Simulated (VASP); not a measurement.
# CaAs2Pd2: structure and properties in VASP, part 3 of 6

Aim: relax CaAs2Pd2 with rev-vdW-DF2, compute its properties on that cell and hold them against experiment. The start is a computed cell from the Materials Project.

VASP 6.6.1; rev-vdW-DF2; plane waves and PAW (Ca_sv, As, Pd).

So far. Step 3 (Density, ELF and potential (rev-vdW-DF2)): In this run the pressure is 0.02 GPa, small enough to go on. Step 4 (Band structure (rev-vdW-DF2)): There is no gap at this level.

## 5. Density of states (rev-vdW-DF2)

A density of states needs more k-points than a total energy; ISMEAR = -5 takes tetrahedra, and LORBIT projects the states on the PAW spheres. The mesh is finer than in the run before.

Contents of INCAR:

```
SYSTEM = CaAs2Pd2
PREC = Accurate
ENCUT = 400
EDIFF = 1E-06
NELM = 100
ISMEAR = -5
SIGMA = 0.2
LREAL = .FALSE.
ALGO = Normal
GGA = MK
AGGAC = 0
LUSE_VDW = .TRUE.
PARAM1 = 0.1234
PARAM2 = 0.711357
ZAB_VDW = -1.8867
LASPH = .TRUE.
NBANDS = 35
LORBIT = 11
LWAVE = .FALSE.
LCHARG = .FALSE.
KPAR = 4
NEDOS = 2001
```

Contents of POSCAR:

```
CaAs2Pd2
1.0
   -2.1586138166      2.1586138166      5.1143084245
    2.1586138166     -2.1586138166      5.1143084245
    2.1586138166      2.1586138166     -5.1143084245
Ca As Pd
1 2 2
Direct
    0.0000000000      0.0000000000      0.0000000000
    0.3790456275      0.3790456275      0.0000000000
    0.6209543725      0.6209543725      0.0000000000
    0.7500000000      0.2500000000      0.5000000000
    0.2500000000      0.7500000000      0.5000000000
```

Contents of KPOINTS:

```
Automatic mesh
0
Gamma
11 11 11
0 0 0
```

PAW data sets: Ca_sv, As and Pd (PBE family, release 64).

Command:

```sh
> mpirun -np 4 vasp_std
```

The program printed:

```text
[... set-up lines as in an earlier step ...]
 entering main loop
       N       E                     dE             d eps       ncg     rms          rms(c)
DAV:   1     0.238413268436E+03    0.23841E+03   -0.15901E+04  8820   0.877E+02
DAV:   2    -0.633830354113E+01   -0.24475E+03   -0.23327E+03 10057   0.241E+02
DAV:   3    -0.157224322875E+02   -0.93841E+01   -0.92406E+01 10926   0.459E+01
DAV:   4    -0.160423368289E+02   -0.31990E+00   -0.31854E+00 12963   0.642E+00
DAV:   5    -0.160446503126E+02   -0.23135E-02   -0.23137E-02 10441   0.609E-01    0.111E+01
DAV:   6    -0.157177213032E+02    0.32693E+00   -0.20615E+00  9760   0.993E+00    0.637E+00
DAV:   7    -0.155923456372E+02    0.12538E+00   -0.43483E-01  9454   0.503E+00    0.368E+00
DAV:   8    -0.155637024626E+02    0.28643E-01   -0.53319E-02 10151   0.150E+00    0.325E-01
DAV:   9    -0.155626304725E+02    0.10720E-02   -0.51215E-03 10869   0.449E-01    0.146E-01
DAV:  10    -0.155627104893E+02   -0.80017E-04   -0.10348E-03 10965   0.195E-01    0.700E-02
DAV:  11    -0.155627382730E+02   -0.27784E-04   -0.12755E-04 10594   0.610E-02    0.147E-02
DAV:  12    -0.155627393270E+02   -0.10540E-05   -0.52366E-06 10404   0.140E-02    0.592E-03
DAV:  13    -0.155627392735E+02    0.53516E-07   -0.17907E-06  7793   0.912E-03
   1 F= -.15562739E+02 E0= -.15562739E+02  d E =0.000000E+00
 -----------------------------------------------------------------------------
|                                                                             |
|           W    W    AA    RRRRR   N    N  II  N    N   GGGG   !!!           |
|           W    W   A  A   R    R  NN   N  II  NN   N  G    G  !!!           |
|           W    W  A    A  R    R  N N  N  II  N N  N  G       !!!           |
|           W WW W  AAAAAA  RRRRR   N  N N  II  N  N N  G  GGG   !            |
|           WW  WW  A    A  R   R   N   NN  II  N   NN  G    G                |
|           W    W  A    A  R    R  N    N  II  N    N   GGGG   !!!           |
|                                                                             |
|     Tetrahedron method does not include variations of the Fermi             |
|     occupations, so forces and stress will be inaccurate. We suggest        |
|     using a different smearing scheme ISMEAR = 1 or 2 for metals in         |
|     relaxations.                                                            |
|                                                                             |
 -----------------------------------------------------------------------------
```

Elapsed: 3.6 min, on 4 MPI ranks of AMD EPYC 7R43, shared host; peak memory 3 GiB.

Parts of OUTCAR (step 5):

```text
   k-points           NKPTS =    126   k-points in BZ     NKDIM =    126   number of bands    NBANDS=     35

   NELECT =      40.0000    total number of electrons

 E-fermi :   6.8386

 k-point     1 :       0.0000    0.0000    0.0000
  band No.  band energies     occupation
    ...
     15       4.2329      2.00000
     16       4.6093      2.00000
     17       5.4773      2.00000
     18       5.4773      2.00000
     19       5.4970      2.00000
     20       7.2746     -0.73833
     21       7.2746      0.00000
     22       7.6052      0.00000
     23       8.3496      0.00000
     24      10.1109      0.00000
    ...

Total vdW correction in eV:      6.9336888

  Total        0.0406163      0.0406163     -0.0010200      0.0000000      0.0000000      0.0000000
  in kB        0.6826746      0.6826746     -0.0171441      0.0000000      0.0000000      0.0000000
  external PRESSURE =       0.4494017 kB  Pullay stress =       0.0000000 kB

 POSITION                                       TOTAL-FORCE (eV/Angst)
 -----------------------------------------------------------------------------------
      0.00000      0.00000      0.00000         0.000000      0.000000     -0.000000
      0.00000      0.00000      3.87711        -0.000000     -0.000000     -0.003120
      0.00000      0.00000      6.35150         0.000000      0.000000      0.003120
      0.00000      2.15861      2.55715         0.000000      0.000000     -0.000000
      2.15861      0.00000      2.55715         0.000000      0.000000     -0.000000
 -----------------------------------------------------------------------------------
    total drift:                                0.000000     -0.000000     -0.000000

  FREE ENERGIE OF THE ION-ELECTRON SYSTEM (eV)
  ---------------------------------------------------
  free  energy   TOTEN  =       -15.5627392735 eV

  energy  without entropy=      -15.5627392735  energy(sigma->0) =      -15.56273927

Total vdW correction in eV:      6.9336413

[... 6 parts as in an earlier step ...]

[... 10 further parts left out ...]
```

With tetrahedra the forces and stress of a metal are not exact derivatives of the energy.

This step gave:

| Property | Result |
| --- | --- |
| SCF cycles | 13 |
| irreducible k-points | 126 |
| free energy (TOTEN) | -15.56 eV |
| Fermi energy | 6.839 eV |
| pressure | 0.04494 GPa |
| DOS at the Fermi level | 1.967 states/eV/cell |

The density of states has structure finer than the step of the table below, so its rows give means over 1 eV, whole bins alone (the curve runs from -12.0 to 3.40 eV). Peaks (eV: height): total -4.9: 8.72, -4.1: 9.64, -3.7: 8.91, -2.8: 10.8; Pd d -4.1: 6.44, -3.7: 6.61, -3.3: 6.35, -2.8: 9.17; As p -5.7: 0.849, -5.4: 1.31, -4.9: 1.75, -4.3: 1.20; Pd p -10.5: 0.259, -4.9: 0.286, -4.3: 0.281, -3.6: 0.292.

States under -12.0 eV and over 3.4 eV are left out. Density of states against energy, zero at the Fermi level; means over each step; 7 of 9 lines; values in states/eV/cell:

| energy (eV) | total | Pd d | As p | Pd p | Ca d | Pd s | As s |
| --- | --- | --- | --- | --- | --- | --- | --- |
| -11 | 1.65 | 0.116 | 0.0334 | 0.0711 | 0.00204 | 0.0875 | 0.908 |
| -10 | 0.345 | 0.0317 | 0.00646 | 0.0207 | 2.1e-4 | 0.00303 | 0.199 |
| -9 | 0 | 0 | 0 | 0 | 0 | 0 | 0 |
| -8 | 0 | 0 | 0 | 0 | 0 | 0 | 0 |
| -7 | 0.00321 | 7.2e-4 | 8.1e-4 | 8.4e-6 | 2.7e-5 | 4.2e-4 | 1.3e-5 |
| -6 | 2.12 | 0.503 | 0.465 | 0.0443 | 0.00743 | 0.267 | 0.00717 |
| -5 | 4.15 | 1.71 | 0.850 | 0.130 | 0.0188 | 0.168 | 0.00954 |
| -4 | 6.35 | 4.12 | 0.629 | 0.199 | 0.0298 | 0.0868 | 0.0287 |
| -3 | 8.20 | 6.59 | 0.231 | 0.166 | 0.0343 | 0.0552 | 0.0275 |
| -2 | 2.80 | 1.85 | 0.171 | 0.131 | 0.0334 | 0.0312 | 0.0550 |
| -1 | 3.10 | 1.75 | 0.333 | 0.115 | 0.0756 | 0.0781 | 0.0416 |
| 0 | 2.16 | 0.875 | 0.348 | 0.129 | 0.0968 | 0.0677 | 0.0462 |
| 1 | 1.57 | 0.367 | 0.290 | 0.122 | 0.123 | 0.0521 | 0.0805 |
| 2 | 2.05 | 0.303 | 0.272 | 0.102 | 0.289 | 0.0981 | 0.135 |

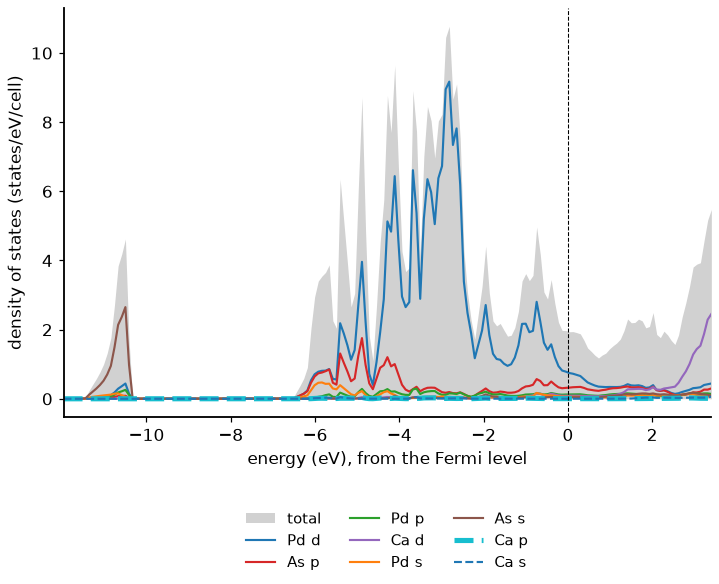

Density of states, plotted against energy.

The finer mesh and the other smearing move the Fermi level by +0.05 eV from the 7×7×7 run, a small shift, which tests the Fermi level alone. Of the states within 0.3 eV of the Fermi level, the largest shares in the PAW spheres are Pd d 39 %, As p 17 % and Pd p 6 %. The rest lies in smaller channels or between the spheres.

(Continued in part 4 of 6.)

[Lines on the potential files, build, host, timing and source positions are cut from VASP's logs without a mark.]

[Logs are printed without paths, hosts, clocks, repeated set-up lines and the standing remarks that a program may print on its own settings, such as how far it seeks lower states.]

[Hosts, paths, dates, database ids (printed as entryN), source tags and the programs' standing remarks are cut or masked in the printed files.]

[A measured line is paired with the nearest computed mode of its activity, which favours agreement.]

[In band tables of VASP the shares of atoms and orbitals are scaled to a sum of 1 inside the atoms' spheres.]
